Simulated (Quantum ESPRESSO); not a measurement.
**KI (Fm-3m): the LO frequency by hand**

Aim: work out the LO frequency and the static dielectric constant of KI (Fm-3m) from one linear-response run, then check them.

Method: DFT LDA, scalar-relativistic, plane waves, PseudoDojo norm-conserving pseudopotentials, in Quantum ESPRESSO 7.5.

## 1. The relaxed structure

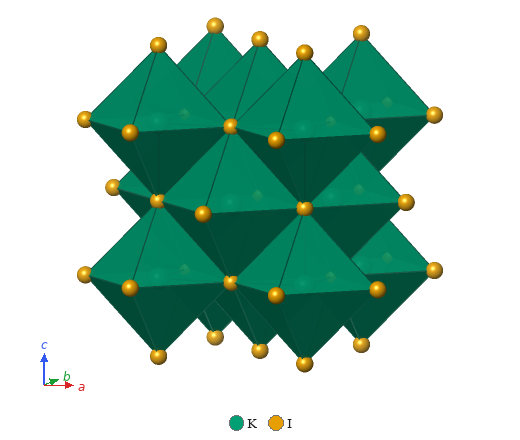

The starting structure, seen slightly off an axis (potassium teal, iodine orange). This picture shows the conventional cell, with its axes. Some periodic images of atoms are drawn too.

Structure file:

```
K I
1.0
     0.00000    3.40853    3.40853
     3.40853    0.00000    3.40853
     3.40853    3.40853    0.00000
K I
1 1
Direct
  0.00000 0.00000 0.00000
  0.50000 0.50000 0.50000
```

This is the cell after its relaxation at this level of theory, not the database cell from which that began.

## 2. What the response run gave

A linear-response run on the relaxed cell, with the response to an electric field; only its zone-centre results are used. Cutoff 72 Ry, k mesh 6×6×6.

Output:

```text
[banners, grids, parts of the stress and lines that vanish by symmetry left out]
Program PHONON v.7.5
     Reading xml data from directory:

[...]
Exchange-correlation= PW
                           (   1   4   0   0   0   0   0)
[...]
kinetic-energy cut-off    =      72.0000  Ry
     charge density cut-off    =     288.0000  Ry
     convergence threshold     =      1.0E-18
[...]
Exchange-correlation= PW
                           (   1   4   0   0   0   0   0)
[...]
q = (   0.0000000   0.0000000   0.0000000 )
     49 Sym.Ops. (with q -> -q+G )
     G cutoff =  605.3318  (  44039 G-vectors)     FFT grid: ( 50, 50, 50)
     number of k points=    16
[...]
Mode symmetry, O_h (m-3m)  point group:
[...]
Dielectric constant
[...]
End of electric fields calculation
          Dielectric constant in cartesian axis
          (       3.133808280       0.000000000      -0.000000000 )
          (       0.000000000       3.133808280      -0.000000000 )
          (      -0.000000000      -0.000000000       3.133808280 )
          Effective charges (d Force / dE) in cartesian axis without acoustic sum rule applied (asr)
           atom    1  K     Mean Z*:        1.10579
      Ex  (        1.10579        0.00000        0.00000 )
      Ey  (        0.00000        1.10579       -0.00000 )
      Ez  (       -0.00000        0.00000        1.10579 )
           atom    2  I     Mean Z*:       -1.10982
      Ex  (       -1.10982        0.00000        0.00000 )
      Ey  (        0.00000       -1.10982        0.00000 )
      Ez  (        0.00000        0.00000       -1.10982 )
          Effective charges Sum: Mean:       -0.00403
[...]
Effective charges (d Force / dE) in cartesian axis with asr applied:
           atom    1  K     Mean Z*:        1.10780
[...]
atom    2  I     Mean Z*:       -1.10780
[...]
Representation #   1 modes #   1   2   3
[...]
End of self-consistent calculation
     Convergence has been achieved
     Representation #   2 modes #   4   5   6
[...]
End of self-consistent calculation
     Convergence has been achieved
[...]
Dielectric constant in cartesian axis
          (       3.133808280       0.000000000      -0.000000000 )
          (       0.000000000       3.133808280      -0.000000000 )
          (      -0.000000000      -0.000000000       3.133808280 )
          Effective charges (d Force / dE) in cartesian axis without acoustic sum rule applied (asr)
           atom    1  K     Mean Z*:        1.10579
      Ex  (        1.10579        0.00000        0.00000 )
      Ey  (        0.00000        1.10579       -0.00000 )
      Ez  (       -0.00000        0.00000        1.10579 )
           atom    2  I     Mean Z*:       -1.10982
      Ex  (       -1.10982        0.00000        0.00000 )
      Ey  (        0.00000       -1.10982        0.00000 )
      Ez  (        0.00000        0.00000       -1.10982 )
          Effective charges Sum: Mean:       -0.00403
[...]
Effective charges (d Force / dE) in cartesian axis with asr applied:
           atom    1  K     Mean Z*:        1.10780
[...]
atom    2  I     Mean Z*:       -1.10780
[...]
q = (    0.000000000   0.000000000   0.000000000 )
[...]
freq (    1) =       0.020157 [THz] =       0.672357 [cm-1]
     freq (    2) =       0.020157 [THz] =       0.672357 [cm-1]
     freq (    3) =       0.020157 [THz] =       0.672357 [cm-1]
     freq (    4) =       3.441371 [THz] =     114.791782 [cm-1]
     freq (    5) =       3.441371 [THz] =     114.791782 [cm-1]
     freq (    6) =       3.441371 [THz] =     114.791782 [cm-1]
[...]
Mode symmetry, O_h (m-3m)  point group:
     freq (   1-   3) =          0.7  [cm-1]   --> T_1u G_15  G_4- I
     freq (   4-   6) =        114.8  [cm-1]   --> T_1u G_15  G_4- I

   JOB DONE.
```

```tsv
quantity	value
cell volume Ω (Å³)	79.201
mass of K (u)	39.098
mass of I (u)	126.904
Born charge of K, raw (e)	1.106
Born charge of I, raw (e)	-1.110
ε∞	3.134
ω(TO) after the sum rule (cm⁻¹)	114.8
```

## 3. The calculation

The charges must sum to zero over the cell; taking off their mean, -0.002 e, leaves Z* = 1.108 e on K. In the polar mode K moves against I, so the reduced mass is μ = 39.10 × 126.90 / 166.00 = 29.890 u.

A longitudinal wave builds up a field that adds to the restoring force: ω(LO)² = ω(TO)² + 4π Z*² / (μ Ω ε∞), in Hartree atomic units. With μ = 54485 electron masses and Ω = 534.47 bohr³ the second term is 1.6899e-07 Ha², or 8140 cm⁻² (1 Ha = 219474.6 cm⁻¹).

So ω(LO) = √(13177 + 8140) = 146.0 cm⁻¹, and by the Lyddane-Sachs-Teller relation ε₀ = ε∞ (ω(LO)/ω(TO))² = 5.07.

## 4. Check against the program

The analysis program adds the same non-analytic term to the full matrix, here for q along (1 0 0).

Output:

```text
[banner, memory and clock lines left out]
Program DYNMAT v.7.5

     Reading Dynamical Matrix from file g.dyn
     ...Force constants read
     ...epsilon and Z* read

     Polarizability (A^3 units)
     multiply by 0.584362 for Clausius-Mossotti correction
        13.448536    0.000000   -0.000000
         0.000000   13.448536   -0.000000
        -0.000000   -0.000000   13.448536

     IR activities are in (D/A)^2/amu units

# mode   [cm-1]    [THz]      IR
    1     -0.00   -0.0000    0.0000
    2     -0.00   -0.0000    0.0000
    3      0.00    0.0000    0.0000
    4    114.79    3.4412    0.9473
    5    114.79    3.4412    0.9473
    6    146.00    4.3769    0.9473
```

ε₀ comes from the program's run without a direction of q.

```tsv
quantity	by hand	program
ω(LO) (cm⁻¹)	146.0	146.0
ε₀	5.07	5.07
```

## 5. Summary of results

```json
{"TO mode": "114.8 cm⁻¹", "LO mode": "146 cm⁻¹", "static dielectric constant": "5.070"}
```

In words: The LO mode of KI (Fm-3m) lies at 146 cm⁻¹, 31 cm⁻¹ above the TO mode; the formula meets the program within 0.1 cm⁻¹, as it must for a cubic crystal with one polar mode. ω(LO)² − ω(TO)² goes with Z*²/ε∞: an error of 5 % in ε∞ would move the LO mode by 1.3 cm⁻¹, and semilocal functionals tend to overestimate ε∞. These are harmonic values at zero temperature, at the volume of this functional, for the structure held cubic; stability elsewhere in the zone is no part of this calculation.

Measured cost of this study's runs, whether or not they are used above (LDA, KI, 2 atoms, k-mesh 6×6×6, cutoff 72 Ry), on shared hosts:

| program | run | hardware | runs | wall time |
| --- | --- | --- | --- | --- |
| Quantum ESPRESSO's pw.x | SCF | 4 MPI ranks of Intel Xeon at 2.70GHz | 1 | 10 s |
| Quantum ESPRESSO's ph.x | phonons by linear response | 4 MPI ranks of Intel Xeon at 2.70GHz | 1 | 3 min |
| Quantum ESPRESSO's dynmat.x | zone-centre modes, IR and Raman | 1 thread of Intel Xeon at 2.70GHz | 2 | 0.68 to 0.72 s each |

Each time is that of one step. Some steps read the files of earlier runs, which need not all be listed here.

[Host names and launcher messages were left out of these logs when they were recorded.]

[Logs are printed without paths, hosts, clocks, repeated set-up lines and the standing remarks that a program may print on its own settings, such as how far it seeks lower states.]

[Hosts, paths, dates, database ids (printed as entryN), source tags and the programs' standing remarks are cut or masked in the printed files.]
